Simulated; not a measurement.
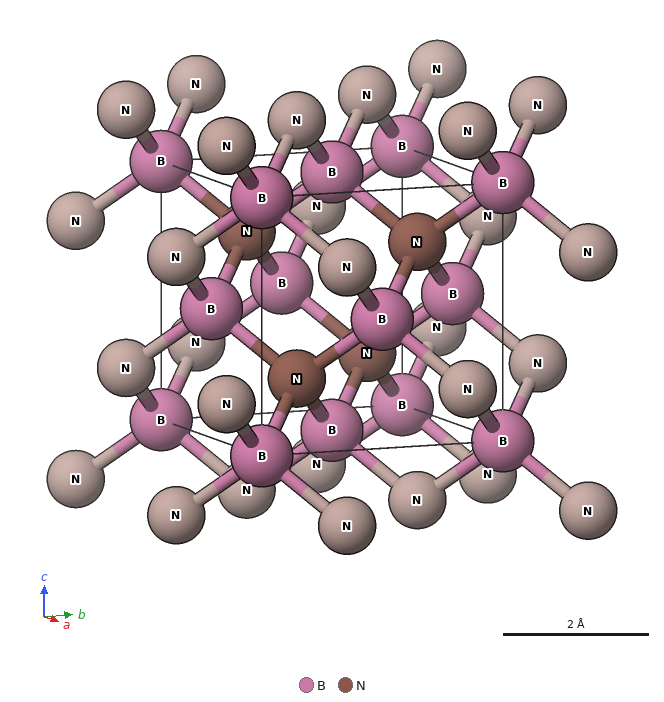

Fig. 1: The structure (ball-and-stick view of the cell 4 times as large as that of the calculation, set on its symmetry axes, seen slightly off an axis; neighbours outside the cell are drawn fainter). An atom can appear more than once, as a periodic image.

**BN: single-point calculation**

- system: BN (F-43m, 2 atoms in the cell)
- method: DFT, PBEsol, plane waves, PAW, no spin polarisation

The structure derives from an entry of the Crystallography Open Database. Some settings of this run were made unusual or wrong on purpose. The geometry comes from this level: r2SCAN.

**Log**
```
Engine: dft, aarch64-unknown-linux-gnu
Pseudopotentials: kind: paw
Pseudopotential: B, paw, valence charge 3, recommended cutoff 420 eV (normal), B.paw
Pseudopotential: N, paw, valence charge 5, recommended cutoff 420 eV (normal), N.paw
Functional definition: PBEsol
  exchange = pbesol_x
  correlation = pbesol_c
Crystal: 2 atoms, lattice volume = 11.758 Å³
Basis set: ecut = 420 eV, 259 PW (Γ)
Bands: 8, of which v1, the nominal top of the filled ones, is band 4 counted from 1 (3 counted from 0)
Symmetry: 24 space group operations
Space group: F-43m (ITA 216), of the structure as read, at distance tolerance 2.3e-5 Å
k-points: 29 of 512 (time reversal used)
Non-local potential: B, projectors of the file, l = 0: 2, l = 1: 2, l = 2: 1
Non-local potential: N, projectors of the file, l = 0: 2, l = 1: 2, l = 2: 1
PAW form: soft (Blöchl's): semilocal exchange-correlation on the pseudo side does not see the compensation charge
PAW frozen core: B, regenerated for the run's functional, and the local potential with it (the file was generated under x = pbe(κ = 0.804, μ = 0.2195149727645171), c = pbe(β = 0.06672455060314922))
PAW frozen core: N, regenerated for the run's functional, and the local potential with it (the file was generated under x = pbe(κ = 0.804, μ = 0.2195149727645171), c = pbe(β = 0.06672455060314922))
PAW one-centre angular grid: B, 110 points (default); XC on 64 Gauss nodes
PAW one-centre angular grid: N, 110 points (default); XC on 64 Gauss nodes
Initial density: superposition of atomic densities (neutral atoms: chi_scale 0, normalization atom), corrected by the library's trained network
Initial wavefunctions: pseudopotential atomic-orbital guess
Functional: x = pbesol(κ = 0.804, μ = 0.12345679012345678), c = pbesol(β = 0.046)
SCF iter   1: F=—  HF=-533.838437 eV  |F-HF|=—  |Δ(HF+E_count)|=         —  Δρ=9.00e-3  dr2=7.28e-3  ethr=1.77e-3  ⟨swp⟩=3.8  Hψ=1322  notcnv=0  defer=44
preconditioner: auto → none  [insulator: Δε(μ)=4.213 eV  Ē_g=19.986 eV  n_scr=0 (ndim 8)  ℏωp=30.6 eV  f_vac=0.000  ε∞_Penn≈3.3]
SCF iter   2: F=—  HF=-533.836191 eV  |F-HF|=—  |Δ(HF+E_count)|=   2.25e-3  Δρ=2.53e-3  dr2=5.79e-4  ethr=9.10e-5  ⟨swp⟩=2.3  Hψ=560  notcnv=0  defer=52
SCF iter   3: F=—  HF=-533.836021 eV  |F-HF|=—  |Δ(HF+E_count)|=   1.70e-4  Δρ=8.40e-4  dr2=5.93e-5  ethr=7.23e-6  ⟨swp⟩=3.0  Hψ=395  notcnv=0  defer=52
SCF iter   4: F=—  HF=-533.836008 eV  |F-HF|=—  |Δ(HF+E_count)|=   1.30e-5  Δρ=1.53e-4  dr2=1.50e-6  ethr=7.41e-7  ⟨swp⟩=2.0  Hψ=348  notcnv=0  defer=2
SCF iter   5: F=—  HF=-533.836007 eV  |F-HF|=—  |Δ(HF+E_count)|=   1.28e-6  Δρ=9.81e-6  dr2=4.73e-9  ethr=1.87e-8  ⟨swp⟩=2.0  Hψ=342  notcnv=0
SCF iter   6: F=—  HF=-533.836007 eV  |F-HF|=—  |Δ(HF+E_count)|=   2.64e-9  Δρ=6.90e-7  dr2=1.41e-11  ethr=5.92e-11  ⟨swp⟩=2.0  Hψ=345  notcnv=0
SCF iter   7: F=-533.836007 eV  HF=-533.836007 eV  |F-HF|=0.00e0  |Δ(HF+E_count)|=  2.30e-11  Δρ=1.54e-8  dr2=8.47e-15  ethr=1.00e-12  ⟨swp⟩=3.0  Hψ=832  notcnv=0
SCF 1 converged in 7 iterations: F = -533.836007 eV  dr2 = 8.47e-15
  greatest PAW one-centre occupation: 0.785 electrons in one spin orbital (limit 2), on the N atom at site 1 (counted from 0), in its partial waves of l = 0
Optics k sum: 0 of 29 k-points
Optics k sum: 2 of 29 k-points
Optics k sum: 3 of 29 k-points
Optics k sum: 5 of 29 k-points
Optics k sum: 6 of 29 k-points
Optics k sum: 8 of 29 k-points
Optics k sum: 9 of 29 k-points
Optics k sum: 11 of 29 k-points
Optics k sum: 12 of 29 k-points
Optics k sum: 14 of 29 k-points
Optics k sum: 15 of 29 k-points
Optics k sum: 16 of 29 k-points
Optics k sum: 18 of 29 k-points
Optics k sum: 19 of 29 k-points
Optics k sum: 21 of 29 k-points
Optics k sum: 22 of 29 k-points
Optics k sum: 24 of 29 k-points
Optics k sum: 25 of 29 k-points
Optics k sum: 27 of 29 k-points
Optics k sum: 28 of 29 k-points
Optics k sum: 29 of 29 k-points
Optics k sum: 0 of 29 k-points
Optics k sum: 2 of 29 k-points
Optics k sum: 3 of 29 k-points
Optics k sum: 5 of 29 k-points
Optics k sum: 6 of 29 k-points
Optics k sum: 8 of 29 k-points
Optics k sum: 9 of 29 k-points
Optics k sum: 11 of 29 k-points
Optics k sum: 12 of 29 k-points
Optics k sum: 14 of 29 k-points
Optics k sum: 15 of 29 k-points
Optics k sum: 16 of 29 k-points
Optics k sum: 18 of 29 k-points
Optics k sum: 19 of 29 k-points
Optics k sum: 21 of 29 k-points
Optics k sum: 22 of 29 k-points
Optics k sum: 24 of 29 k-points
Optics k sum: 25 of 29 k-points
Optics k sum: 27 of 29 k-points
Optics k sum: 28 of 29 k-points
Optics k sum: 29 of 29 k-points
SCF converged after 7 iterations
Free energy (F): -533.836007 eV
Harris-Foulkes:  -533.836007 eV  (|F-HF|=0.00e0)
Internal energy: -533.836007 eV  (E = F + TS)
E sigma→0 (E₀):  -533.836007 eV
Fermi energy:    11.205954 eV
--- Per-component energies (eV) ---
  E_band       = 26.305413
  E_kinetic    = 185.229439
  E_local      = -173.948340  (includes V_loc(G=0)·N_el)
  E_nonlocal   = 56.737554
  E_hartree    = 48.320014
  E_xc         = -92.733760
  E_vxc        = -115.771043  (∫ρ·V_xc dr)
  E_paw        = -198.567911  (= ΣΔE_a)
  E_vpaw       = -22.582326  (= ΣTr[D̂ρ^β])
  E_aug_tail   = 0.000101  (compensation charges beyond the density's cutoff)
  E_ewald      = -358.915914
  E_core_change = 0.042810  (= ΣΔE_core)
  E_smearing   = -0.000000  (= −TS)
  E_closure    = 0.000000  (closes the sum)
  Σ components = -533.836007   (vs F -533.836007, Δ=0.00e0)
--- Band table (eV; the first three rows and the last of 29) ---
  k-point 0: bands = ["-9.0969", "11.2060", "11.2060", "11.2060", "19.9969", "19.9969", "19.9969", "21.5184"]
  k-point 1: bands = ["-8.7143", "9.3136", "10.8225", "10.8225", "20.3566", "20.5719", "20.5719", "22.7195"]
  k-point 2: bands = ["-7.6026", "5.6780", "10.0673", "10.0673", "20.8243", "21.5189", "21.5189", "24.7330"]
  k-point 28: bands = ["-3.0954", "3.5882", "4.1268", "4.5929", "20.6687", "24.5013", "25.5628", "25.9231"]
```

**File v_z.tsv**
```
# z_ang	v_es[eV]	v_tot[eV]
# format = dft-planar-average/11
# xc	pbesol
# density_cutoff_ev	1680
# datasets	B=:simpson_from_first_knot:soft:shift=-132863	N=:simpson_from_first_knot:soft:shift=-194789
# lattice	0.000000000	1.804824554	1.804824554
# lattice	1.804824554	0.000000000	1.804824554
# lattice	1.804824554	1.804824554	0.000000000
# sites	2
# site	5	0.000000000	0.000000000	0.000000000
# site	7	0.902412277	0.902412277	0.902412277
0.000000	-3.914966e0	-1.811408e1
0.141800	-5.814708e0	-2.063591e1
0.283601	-6.793229e0	-2.195728e1
0.425401	-6.592008e0	-2.182516e1
0.567202	-5.215088e0	-2.027503e1
0.709002	-2.961748e0	-1.764410e1
0.850802	-2.097306e-1	-1.433443e1
0.992603	2.804557e0	-1.061980e1
1.134403	5.911628e0	-6.732719e0
1.276204	8.714906e0	-3.151606e0
1.418004	1.064775e1	-5.573193e-1
1.559804	1.134629e1	5.780077e-1
1.701605	1.076131e1	1.642595e-1
1.843405	9.122508e0	-1.562373e0
1.985206	6.652859e0	-4.369509e0
2.127006	3.835721e0	-7.771167e0
2.268807	1.137374e0	-1.128057e1
2.410607	-1.474263e0	-1.482121e1
```

The run was set up as follows.

**Input**
```yaml
crystal:
  lattice:
    - [0.0, 1.8048245542, 1.8048245542]
    - [1.8048245542, 0.0, 1.8048245542]
    - [1.8048245542, 1.8048245542, 0.0]
  atoms:
    - { symbol: B, position: [0.0, 0.0, 0.0] }
    - { symbol: "N", position: [0.25, 0.25, 0.25] }
kpoints:
  mp_grid: { grid: [8, 8, 8] }
hamiltonian:
  xc: pbesol
scf:
  occupations: { method: fixed }
output:
  optics:
    e_range: [0, 20]
    de: 0.05
    sigma: 0.03
    scissors: -7.5
    scheme: fermi_dirac
    bands: scf
  write_density: true
  write_potential: true
  elf: true
  volumetric_format: npy
```

Launch command:
```bash
dft run input.yaml --threads 4 --pin off --max-ram 3686MiB --backend cpu --events-out ev --progress --plain --runs-dir out
```

**What the run reported**

```json
{"quantity": "outcome", "value": "converged"}
{"quantity": "space group (tolerance 0.01 Å)", "value": "F-43m (216)"}
{"quantity": "electrons treated", "value": "8"}
{"quantity": "free energy", "value": "−533.8360 eV"}
{"quantity": "Fermi energy", "value": "11.206 eV"}
{"quantity": "gap on the k-point mesh", "value": "4.29 eV"}
{"quantity": "hardware", "value": "4 threads of Arm Neoverse V2, 24 GiB of memory available, shared host"}
{"quantity": "wall time", "value": "0.84 s (CPU time 2.7 s)"}
{"quantity": "peak memory", "value": "0.47 GiB"}
```

**Diagnosis**

Some settings of this run were drawn to be unusual or wrong. It converged; results that depend on the unusual settings are not reference values.
